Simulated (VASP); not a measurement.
# Which magnetic order does CuWO4 take?, part 2 of 3

Is CuWO4 a ferromagnet or an antiferromagnet at this level? The start is a cell from a database of measured crystal structures.

VASP 6.6.1, plane waves and PAW; the level of theory is named at each step.

Still holding for the runs below: The magnetic state follows from one typed start and may not be the lowest.

So far, largest spin moment in the PAW sphere (μB): step 2 (magnetic order, 12 atoms, start order ferro) 0.761.

### Step 3. Magnetic order, 12 atoms, start order antiferro

This step: PBE, DFT+U (Cu d 6 eV), spin-polarised, from moments of both signs; plane waves and PAW (Cu, W, O) (VASP 6.6.1).

File INCAR:

```
SYSTEM = CuWO4
PREC = Normal
ENCUT = 480
EDIFF = 1E-06
NELM = 150
ISMEAR = -1
SIGMA = 0.02
LREAL = .FALSE.
ALGO = Normal
GGA = PE
NBANDS = 52
ISPIN = 2
MAGMOM = 1 -1 0 0 0 0 0 0 0 0 0 0
LDAU = .TRUE.
LDAUTYPE = 2
LDAUL = 2 -1 -1
LDAUU = 6 0 0
LDAUJ = 0 0 0
LDAUPRINT = 1
LASPH = .TRUE.
LMAXMIX = 4
LORBIT = 11
LWAVE = .FALSE.
LCHARG = .TRUE.
KPAR = 4
AMIX = 0.2
BMIX = 1E-04
AMIX_MAG = 0.8
BMIX_MAG = 1E-04
```

File POSCAR:

```
CuWO4
1.0
    4.6964000000      0.0000000000      0.0000000000
    0.2074845662      4.8691813598      0.0000000000
    0.7315390857      0.1347758051      5.7810405412
Cu W O
2 2 8
Direct
    0.4962000000      0.7638000000      0.6621000000
    0.5038000000      0.2362000000      0.3379000000
    0.0166000000      0.7330000000      0.1745000000
    0.9834000000      0.2670000000      0.8255000000
    0.2481000000      0.5829000000      0.3556000000
    0.7519000000      0.4171000000      0.6444000000
    0.2243000000      0.5676000000      0.8769000000
    0.7757000000      0.4324000000      0.1231000000
    0.7293000000      0.9044000000      0.3859000000
    0.2707000000      0.0956000000      0.6141000000
    0.7845000000      0.9488000000      0.9036000000
    0.2155000000      0.0512000000      0.0964000000
```

File KPOINTS:

```
Automatic mesh
0
Gamma
6 6 6
0 0 0
```

The projector-augmented-wave data sets are Cu, W and O (PBE family, release 64).

Launch:

```sh
mpirun -np 4 vasp_std
```

Output:

```text
[... set-up lines as in an earlier step ...]
 entering main loop
       N       E                     dE             d eps       ncg     rms          rms(c)
DAV:   1     0.101775882452E+04    0.10178E+04   -0.36785E+04 23324   0.182E+03
DAV:   2     0.793485593137E+02   -0.93841E+03   -0.86977E+03 25548   0.502E+02
DAV:   3    -0.955996072013E+02   -0.17495E+03   -0.16685E+03 26260   0.224E+02
DAV:   4    -0.108563638896E+03   -0.12964E+02   -0.12734E+02 33416   0.665E+01
DAV:   5    -0.109007766861E+03   -0.44413E+00   -0.44269E+00 31936   0.116E+01    0.790E+01
DAV:   6    -0.905085853798E+02    0.18499E+02   -0.35189E+01 34840   0.650E+01    0.455E+01
DAV:   7    -0.891343159280E+02    0.13743E+01   -0.22423E+01 39304   0.878E+01    0.194E+01
DAV:   8    -0.890569635637E+02    0.77352E-01   -0.74870E+00 36632   0.387E+01    0.188E+01
DAV:   9    -0.887115933173E+02    0.34537E+00   -0.13521E+00 35040   0.139E+01    0.227E+00
DAV:  10    -0.886925784727E+02    0.19015E-01   -0.26860E-01 34832   0.469E+00    0.225E+00
DAV:  11    -0.886938688977E+02   -0.12904E-02   -0.48108E-02 33784   0.557E+00    0.793E-01
DAV:  12    -0.886880575975E+02    0.58113E-02   -0.24318E-02 34968   0.228E+00    0.694E-01
DAV:  13    -0.886887872728E+02   -0.72968E-03   -0.43549E-03 32344   0.476E-01    0.207E-01
DAV:  14    -0.886889206200E+02   -0.13335E-03   -0.50370E-04 36152   0.231E-01    0.119E-01
DAV:  15    -0.886889581513E+02   -0.37531E-04   -0.14079E-04 35984   0.234E-01    0.838E-02
DAV:  16    -0.886890133610E+02   -0.55210E-04   -0.15909E-04 36784   0.143E-01    0.236E-02
DAV:  17    -0.886890196614E+02   -0.63005E-05   -0.42887E-05 38912   0.128E-01    0.317E-02
DAV:  18    -0.886890204068E+02   -0.74537E-06   -0.10785E-05 31304   0.309E-02    0.145E-02
DAV:  19    -0.886890229021E+02   -0.24953E-05   -0.16836E-06 14384   0.385E-02    0.781E-03
DAV:  20    -0.886890254761E+02   -0.25741E-05   -0.29571E-06 17712   0.545E-02    0.641E-03
DAV:  21    -0.886890267260E+02   -0.12499E-05   -0.30826E-06 19984   0.343E-02    0.338E-03
DAV:  22    -0.886890276850E+02   -0.95897E-06   -0.29151E-06 19992   0.262E-02
   1 F= -.88689028E+02 E0= -.88689028E+02  d E =-.827857E-11  mag=    -0.0000
```

The job ended after 2.9 min (4 MPI ranks of AMD EPYC 9R45, shared host; peak memory 3.5 GiB; 12 min of CPU time).

OUTCAR, selected parts (step 3):

```text
The static configuration has the point symmetry S_2 .

 Found    112 irreducible k-points:

   NELECT =      82.0000    total number of electrons

atom =   1  type =  1  l = 2

 onsite density matrix

spin component  1

  0.9990 -0.0063  0.0138 -0.0091  0.0090
 -0.0063  0.9834 -0.0046  0.0074  0.0001
  0.0138 -0.0046  0.9873 -0.0073  0.0054
 -0.0091  0.0074 -0.0073  0.9900 -0.0043
  0.0090  0.0001  0.0054 -0.0043  0.9816

spin component  2

  0.6575  0.1206 -0.2196  0.2135 -0.1235
  0.1206  0.9336  0.0828 -0.0770  0.0499
 -0.2196  0.0828  0.8255  0.1457 -0.0856
  0.2135 -0.0770  0.1457  0.8414  0.0822
 -0.1235  0.0499 -0.0856  0.0822  0.9286

 occupancies and eigenvectors

  o =  0.2727  v =  0.0000  0.0000  0.0000  0.0000  0.0000 -0.6745  0.2528 -0.4636  0.4442 -0.2625      0.0000  0.0000  0.0000  0.0000  0.0000  0.0000  0.0000  0.0000  0.0000  0.0000
  o =  0.9739  v =  0.0000  0.0000  0.0000  0.0000  0.0000 -0.3122 -0.5772  0.0363  0.3007  0.6911      0.0000  0.0000  0.0000  0.0000  0.0000  0.0000  0.0000  0.0000  0.0000  0.0000
  o =  0.9757  v =  0.3014  0.5618 -0.0058 -0.3164 -0.7024  0.0000  0.0000  0.0000  0.0000  0.0000      0.0000  0.0000  0.0000  0.0000  0.0000  0.0000  0.0000  0.0000  0.0000  0.0000
  o =  0.9766  v =  0.0000  0.0000  0.0000  0.0000  0.0000 -0.4458  0.1612  0.8680  0.0563 -0.1369      0.0000  0.0000  0.0000  0.0000  0.0000  0.0000  0.0000  0.0000  0.0000  0.0000
  o =  0.9781  v = -0.4613  0.1473  0.8669  0.0470 -0.1084  0.0000  0.0000  0.0000  0.0000  0.0000      0.0000  0.0000  0.0000  0.0000  0.0000  0.0000  0.0000  0.0000  0.0000  0.0000
  o =  0.9796  v =  0.0000  0.0000  0.0000  0.0000  0.0000 -0.2812  0.5486 -0.1222 -0.5308  0.5686      0.0000  0.0000  0.0000  0.0000  0.0000  0.0000  0.0000  0.0000  0.0000  0.0000
  o =  0.9806  v = -0.2476  0.5658 -0.1274 -0.5160  0.5798  0.0000  0.0000  0.0000  0.0000  0.0000      0.0000  0.0000  0.0000  0.0000  0.0000  0.0000  0.0000  0.0000  0.0000  0.0000
  o =  0.9838  v =  0.0000  0.0000  0.0000  0.0000  0.0000 -0.4120 -0.5253 -0.1243 -0.6537 -0.3339      0.0000  0.0000  0.0000  0.0000  0.0000  0.0000  0.0000  0.0000  0.0000  0.0000
  o =  0.9868  v =  0.4120  0.5244  0.1301  0.6732  0.2919  0.0000  0.0000  0.0000  0.0000  0.0000      0.0000  0.0000  0.0000  0.0000  0.0000  0.0000  0.0000  0.0000  0.0000  0.0000
  o =  1.0200  v = -0.6822  0.2599 -0.4639  0.4222 -0.2712  0.0000  0.0000  0.0000  0.0000  0.0000      0.0000  0.0000  0.0000  0.0000  0.0000  0.0000  0.0000  0.0000  0.0000  0.0000

atom =   2  type =  1  l = 2

 onsite density matrix

spin component  1

spin component  2

 occupancies and eigenvectors

  o =  0.2727  v = -0.6745  0.2528 -0.4636  0.4442 -0.2625  0.0000  0.0000  0.0000  0.0000  0.0000      0.0000  0.0000  0.0000  0.0000  0.0000  0.0000  0.0000  0.0000  0.0000  0.0000
  o =  0.9739  v = -0.3122 -0.5772  0.0363  0.3007  0.6911  0.0000  0.0000  0.0000  0.0000  0.0000      0.0000  0.0000  0.0000  0.0000  0.0000  0.0000  0.0000  0.0000  0.0000  0.0000
  o =  0.9757  v =  0.0000  0.0000  0.0000  0.0000  0.0000  0.3014  0.5618 -0.0058 -0.3164 -0.7024      0.0000  0.0000  0.0000  0.0000  0.0000  0.0000  0.0000  0.0000  0.0000  0.0000
  o =  0.9766  v = -0.4458  0.1612  0.8680  0.0563 -0.1369  0.0000  0.0000  0.0000  0.0000  0.0000      0.0000  0.0000  0.0000  0.0000  0.0000  0.0000  0.0000  0.0000  0.0000  0.0000
  o =  0.9781  v =  0.0000  0.0000  0.0000  0.0000  0.0000 -0.4613  0.1473  0.8669  0.0470 -0.1084      0.0000  0.0000  0.0000  0.0000  0.0000  0.0000  0.0000  0.0000  0.0000  0.0000
  o =  0.9796  v = -0.2812  0.5486 -0.1222 -0.5308  0.5686  0.0000  0.0000  0.0000  0.0000  0.0000      0.0000  0.0000  0.0000  0.0000  0.0000  0.0000  0.0000  0.0000  0.0000  0.0000
  o =  0.9806  v =  0.0000  0.0000  0.0000  0.0000  0.0000 -0.2476  0.5658 -0.1274 -0.5160  0.5798      0.0000  0.0000  0.0000  0.0000  0.0000  0.0000  0.0000  0.0000  0.0000  0.0000
  o =  0.9838  v = -0.4120 -0.5253 -0.1243 -0.6537 -0.3339  0.0000  0.0000  0.0000  0.0000  0.0000      0.0000  0.0000  0.0000  0.0000  0.0000  0.0000  0.0000  0.0000  0.0000  0.0000
  o =  0.9868  v =  0.0000  0.0000  0.0000  0.0000  0.0000  0.4120  0.5244  0.1301  0.6732  0.2919      0.0000  0.0000  0.0000  0.0000  0.0000  0.0000  0.0000  0.0000  0.0000  0.0000
  o =  1.0200  v =  0.0000  0.0000  0.0000  0.0000  0.0000 -0.6822  0.2599 -0.4639  0.4222 -0.2712      0.0000  0.0000  0.0000  0.0000  0.0000  0.0000  0.0000  0.0000  0.0000  0.0000

 E-fermi :   3.1762

 spin component 1
 k-point     1 :       0.0000    0.0000    0.0000
  band No.  band energies     occupation
    ...
     37       1.7158      1.00000
     38       1.8212      1.00000
     39       2.3181      1.00000
     40       2.4050      1.00000
     41       2.6489      1.00000
     42       4.6599      0.00000
     43       6.0855      0.00000
     44       6.3531      0.00000
     45       6.6887      0.00000
     46       6.8544      0.00000
    ...

 k-point     2 :       0.1667   -0.0000   -0.0000
  band No.  band energies     occupation
    ...
     37       1.6981      1.00000
     38       1.9342      1.00000
     39       2.2127      1.00000
     40       2.4263      1.00000
     41       2.5600      1.00000
     42       4.7225      0.00000
     43       6.0855      0.00000
     44       6.2946      0.00000
     45       6.6067      0.00000
     46       6.8325      0.00000
    ...

 k-point     3 :       0.3333   -0.0000   -0.0000
  band No.  band energies     occupation
    ...
     37       1.8788      1.00000
     38       1.9839      1.00000
     39       2.1066      1.00000
     40       2.3579      1.00000
     41       2.6182      1.00000
     42       4.8827      0.00000
     43       6.1502      0.00000
     44       6.1970      0.00000
     45       6.4519      0.00000
     46       6.8391      0.00000
    ...

 k-point     4 :       0.5000    0.0000    0.0000
  band No.  band energies     occupation
    ...
     37       1.8151      1.00000
     38       2.0541      1.00000
     39       2.1542      1.00000
     40       2.3647      1.00000
     41       2.6495      1.00000
     42       4.9833      0.00000
     43       6.1415      0.00000
     44       6.2231      0.00000
     45       6.3649      0.00000
     46       6.8646      0.00000
    ...

  Total        6.5589851      5.6150787      5.8283753     -0.5239226     -1.1112474      3.0029292
  in kB       79.4914071     68.0517642     70.6368044     -6.3496623    -13.4677270     36.3939022
  external PRESSURE =      72.7266586 kB  Pullay stress =       0.0000000 kB

 POSITION                                       TOTAL-FORCE (eV/Angst)
 -----------------------------------------------------------------------------------
      2.97318      3.80832      3.82763         0.442379     -0.291446     -0.075668
      2.66224      1.19564      1.95341        -0.442379      0.291446      0.075668
      0.35770      3.59263      1.00879        -0.886340      3.125804     -0.547469
      5.27772      1.41133      4.77225         0.886340     -3.125804      0.547469
      1.54625      2.88617      2.05574         1.343347     -1.387158      1.100347
      4.08917      2.11779      3.72530        -1.343347      1.387158     -1.100347
      1.81266      2.88193      5.06939         0.099713      0.477282      0.444375
      3.82277      2.12202      0.71165        -0.099713     -0.477282     -0.444375
      3.89503      4.45570      2.23090         0.567840     -0.471927     -0.452487
      1.74039      0.54826      3.55014        -0.567840      0.471927      0.452487
      4.54221      4.74166      5.22375         0.139196     -0.002990      0.066289
      1.09322      0.26229      0.55729        -0.139196      0.002990     -0.066289
 -----------------------------------------------------------------------------------
    total drift:                                0.000000      0.000000      0.000000

  FREE ENERGIE OF THE ION-ELECTRON SYSTEM (eV)
  ---------------------------------------------------
  free  energy   TOTEN  =       -88.6890276850 eV

  energy  without entropy=      -88.6890276850  energy(sigma->0) =      -88.68902769

 total charge
# of ion       s       p       d       tot
------------------------------------------
    1        0.327   0.370   9.108   9.804
    2        0.327   0.370   9.108   9.804
    3        0.742   1.067   4.243   6.052
    4        0.742   1.067   4.243   6.052
    5        1.585   3.474   0.000   5.059
    6        1.585   3.474   0.000   5.059
    7        1.568   3.521   0.000   5.089
    8        1.568   3.521   0.000   5.089
    9        1.568   3.487   0.000   5.054
   10        1.568   3.487   0.000   5.054
   11        1.580   3.451   0.000   5.032
   12        1.580   3.451   0.000   5.032
--------------------------------------------------
tot         14.739  30.739  26.702  72.180

 magnetization (x)
# of ion       s       p       d       tot
------------------------------------------
    1        0.001   0.001   0.755   0.756
    2       -0.001  -0.001  -0.755  -0.756
    3       -0.002  -0.002  -0.010  -0.014
    4        0.002   0.002   0.010   0.014
    5       -0.004  -0.025   0.000  -0.029
    6        0.004   0.025   0.000   0.029
    7        0.004   0.022   0.000   0.026
    8       -0.004  -0.022   0.000  -0.026
    9        0.000  -0.007   0.000  -0.007
   10       -0.000   0.007   0.000   0.007
   11       -0.000  -0.001   0.000  -0.001
   12        0.000   0.001   0.000   0.001
--------------------------------------------------
tot          0.000   0.000   0.000   0.000

[... 8 parts as in an earlier step ...]

[... 4 further parts left out ...]
```

This step gave:

```yaml
electronic_cycles: 22
free_energy_toten: -88.6890 eV
fermi_energy: 3.176 eV
gap_on_the_k_mesh: 1.926 eV
least_direct_gap_on_the_k_mesh: 2.011 eV
```

Spin moment in the PAW sphere by atom:

| atom | spin moment in the PAW sphere (μB) |
| --- | --- |
| Cu1 | 0.756 |
| Cu2 | -0.756 |
| W3 | -0.014 |
| W4 | 0.014 |
| O5 | -0.029 |
| O6 | 0.029 |
| O7 | 0.026 |
| O8 | -0.026 |
| O9 | -0.007 |
| O10 | 0.007 |
| O11 | -0.001 |
| O12 | 0.001 |

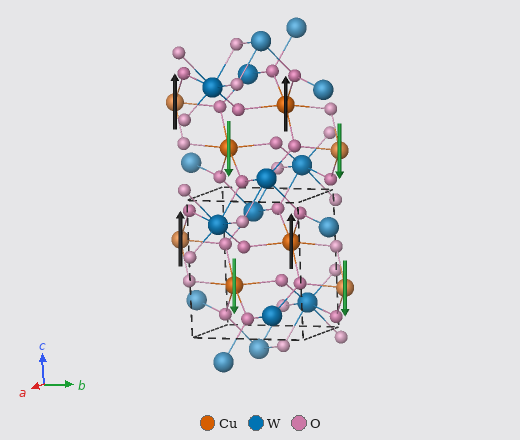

Spin moment in the PAW sphere as arrows, the longest 0.756 μB. Up and down stand for the sign. Arrows give size and sign along the axis of quantisation, drawn up and down the page. The two directions have two colours. 1×1×2 cells are drawn. Some periodic images of atoms are drawn too.

Force by atom:

| atom | x (eV/Å) | y (eV/Å) | z (eV/Å) | size |
| --- | --- | --- | --- | --- |
| Cu1 | 0.44 | -0.29 | -0.08 | 0.54 |
| Cu2 | -0.44 | 0.29 | 0.08 | 0.54 |
| W3 | -0.89 | 3.13 | -0.55 | 3.29 |
| W4 | 0.89 | -3.13 | 0.55 | 3.29 |
| O5 | 1.34 | -1.39 | 1.10 | 2.22 |
| O6 | -1.34 | 1.39 | -1.10 | 2.22 |
| O7 | 0.10 | 0.48 | 0.44 | 0.66 |
| O8 | -0.10 | -0.48 | -0.44 | 0.66 |
| O9 | 0.57 | -0.47 | -0.45 | 0.87 |
| O10 | -0.57 | 0.47 | 0.45 | 0.87 |
| O11 | 0.14 | 0.00 | 0.07 | 0.15 |
| O12 | -0.14 | 0.00 | -0.07 | 0.15 |

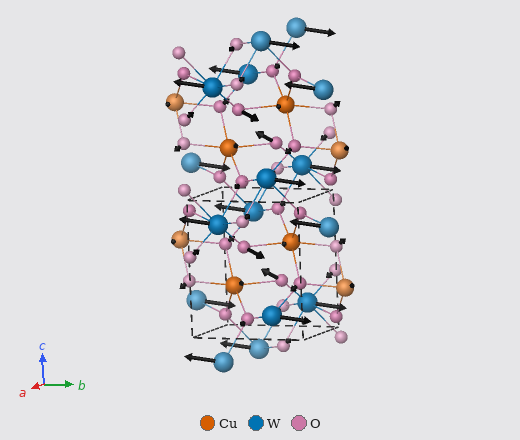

Force as arrows, the longest 3.29 eV/Å. 1×1×2 cells are drawn. Some periodic images of atoms are drawn too.

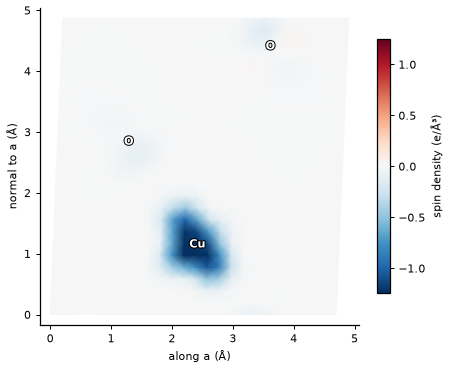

Spin density in the ab plane at fractional z = 0.356, with atoms of Cu and O within 0.2 Å of it.

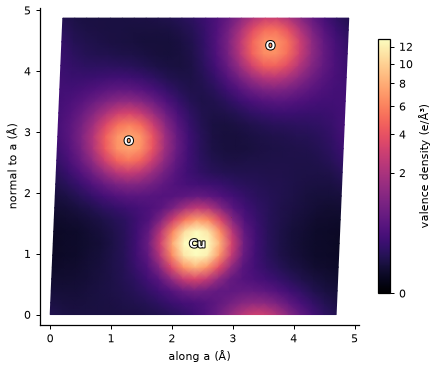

Valence density in the ab plane at fractional z = 0.356, with atoms of Cu and O within 0.2 Å of it. It is the smooth field of the valence electrons, not physical close to the nuclei. The colour scale is stretched toward low values.

The largest moment at the end is 0.76 μB, and the moments of the cell sum to 0.00 μB.

### Step 4. Magnetic order, 24 atoms, start order antiferro q=(0,1/2,0)

System of this step: CuWO4. The cell holds 24 atoms: 4 Cu, 4 W and 16 O. Its edges and angles: a = 4.696 Å, b = 9.747 Å, c = 5.829 Å, α = 88.4°, β = 82.8°, γ = 87.6°.

INCAR: that of step 3 with these lines changed.

```diff
@@ -7,8 +7,8 @@
 SIGMA = 0.02
-LREAL = .FALSE.
+LREAL = Auto
 ALGO = Normal
 GGA = PE
-NBANDS = 52
+NBANDS = 104
 ISPIN = 2
-MAGMOM = 1 -1 0 0 0 0 0 0 0 0 0 0
+MAGMOM = 1 -1 -1 1 0 0 0 0 0 0 0 0 0 0 0 0 0 0 0 0 0 0 0 0
 LDAU = .TRUE.
@@ -23,3 +23,3 @@
 LWAVE = .FALSE.
-LCHARG = .TRUE.
+LCHARG = .FALSE.
 KPAR = 4
```

File POSCAR:

```
CuWO4
1.0
    4.6964000000      0.0000000000      0.0000000000
    0.4149691324      9.7383627196      0.0000000000
    0.7315390857      0.1347758051      5.7810405412
Cu W O
4 4 16
Direct
    0.4962000000      0.3819000000      0.6621000000
    0.4962000000      0.8819000000      0.6621000000
    0.5038000000      0.1181000000      0.3379000000
    0.5038000000      0.6181000000      0.3379000000
    0.0166000000      0.3665000000      0.1745000000
    0.0166000000      0.8665000000      0.1745000000
    0.9834000000      0.1335000000      0.8255000000
    0.9834000000      0.6335000000      0.8255000000
    0.2481000000      0.2914500000      0.3556000000
    0.2481000000      0.7914500000      0.3556000000
    0.7519000000      0.2085500000      0.6444000000
    0.7519000000      0.7085500000      0.6444000000
    0.2243000000      0.2838000000      0.8769000000
    0.2243000000      0.7838000000      0.8769000000
    0.7757000000      0.2162000000      0.1231000000
    0.7757000000      0.7162000000      0.1231000000
    0.7293000000      0.4522000000      0.3859000000
    0.7293000000      0.9522000000      0.3859000000
    0.2707000000      0.0478000000      0.6141000000
    0.2707000000      0.5478000000      0.6141000000
    0.7845000000      0.4744000000      0.9036000000
    0.7845000000      0.9744000000      0.9036000000
    0.2155000000      0.0256000000      0.0964000000
    0.2155000000      0.5256000000      0.0964000000
```

File KPOINTS:

```
Automatic mesh
0
Gamma
6 3 6
0 0 0
```

Launch:

```sh
mpirun -np 4 vasp_std
```

Output:

```text
[banner, memory and clock lines left out]
running    4 mpi-ranks, on    1 nodes
[...]
LDA part: xc-table for (Slater+PW92), standard interpolation
 POSCAR, INCAR and KPOINTS ok, starting setup
[...]
entering main loop
       N       E                     dE             d eps       ncg     rms          rms(c)
DAV:   1     0.228612852480E+04    0.22861E+04   -0.69776E+04 23408   0.183E+03
DAV:   2     0.282625164116E+03   -0.20035E+04   -0.18582E+04 25424   0.541E+02
DAV:   3    -0.165191160189E+03   -0.44782E+03   -0.41781E+03 25176   0.249E+02
DAV:   4    -0.216404389260E+03   -0.51213E+02   -0.50217E+02 33856   0.919E+01
[...]
DAV:  22    -0.177408985552E+03   -0.15914E-05   -0.45921E-06 23232   0.195E-02    0.580E-03
DAV:  23    -0.177408986691E+03   -0.11392E-05   -0.21847E-06 14848   0.338E-02    0.410E-03
DAV:  24    -0.177408987486E+03   -0.79436E-06   -0.36544E-06 22160   0.180E-02
   1 F= -.17740899E+03 E0= -.17740899E+03  d E =-.430234E-11  mag=    -0.0000
```

The job ended after 8.2 min (4 MPI ranks; peak memory 5.7 GiB).

Parts of OUTCAR (step 4):

```text
  Total       13.0747639     10.9949844     11.4661531     -1.0012900     -2.1610930      6.0333463
  in kB       79.2295878     66.6266778     69.4818345     -6.0675506    -13.0956482     36.5604722
  external PRESSURE =      71.7793667 kB  Pullay stress =       0.0000000 kB

 POSITION                                       TOTAL-FORCE (eV/Angst)
 -----------------------------------------------------------------------------------
      2.97318      3.80832      3.82763         0.436946     -0.243636     -0.108414
      3.18067      8.67750      3.82763         0.436946     -0.243636     -0.108414
      2.66224      1.19564      1.95341        -0.436946      0.243636      0.108414
      2.86973      6.06482      1.95341        -0.436946      0.243636      0.108414
      0.35770      3.59263      1.00879        -0.900857      3.137977     -0.558514
      0.56518      8.46181      1.00879        -0.900857      3.137977     -0.558514
      5.27772      1.41133      4.77225         0.900857     -3.137977      0.558514
      5.48521      6.28051      4.77225         0.900857     -3.137977      0.558514
      1.54625      2.88617      2.05574         1.352381     -1.391901      1.106366
      1.75374      7.75535      2.05574         1.352381     -1.391901      1.106366
      4.08917      2.11779      3.72530        -1.352381      1.391901     -1.106366
      4.29665      6.98697      3.72530        -1.352381      1.391901     -1.106366
      1.81266      2.88193      5.06939         0.084552      0.476477      0.461983
      2.02014      7.75111      5.06939         0.084552      0.476477      0.461983
[...]
-----------------------------------------------------------------------------------
    total drift:                                0.000000      0.000000      0.000000

  FREE ENERGIE OF THE ION-ELECTRON SYSTEM (eV)
  ---------------------------------------------------
  free  energy   TOTEN  =      -177.4089874857 eV

  energy  without entropy=     -177.4089874857  energy(sigma->0) =     -177.40898749

 magnetization (x)
# of ion       s       p       d       tot
------------------------------------------
    1       -0.000   0.001   0.755   0.756
    2        0.000  -0.001  -0.755  -0.756
    3        0.000  -0.001  -0.755  -0.756
    4       -0.000   0.001   0.755   0.756
    5        0.000   0.001  -0.005  -0.005
    6       -0.000  -0.001   0.005   0.005
    7       -0.000  -0.001   0.005   0.005
    8        0.000   0.001  -0.005  -0.005
    9       -0.004  -0.022   0.000  -0.025
   10        0.004   0.022   0.000   0.025
   11        0.004   0.022   0.000   0.025
   12       -0.004  -0.022   0.000  -0.025
   13        0.004   0.027   0.000   0.031
[...]
--------------------------------------------------
tot          0.000   0.000   0.000   0.000

[... 3 further parts left out ...]
[key lines of the parts left out:]
E-fermi :   3.2762
```

The largest moment at the end is 0.76 μB, and the moments of the cell sum to 0.00 μB.

(Part 2 of 3 ends here.)

[Lines on the potential files, build, host, timing and source positions are cut from VASP's logs without a mark.]

[Logs are printed without paths, hosts, clocks, repeated set-up lines and the standing remarks that a program may print on its own settings, such as how far it seeks lower states.]

[Hosts, paths, dates, database ids (printed as entryN), source tags and the programs' standing remarks are cut or masked in the printed files.]

[Runs that stopped without an error message from VASP are left out.]

[In band tables of VASP the shares of atoms and orbitals are scaled to a sum of 1 inside the atoms' spheres.]
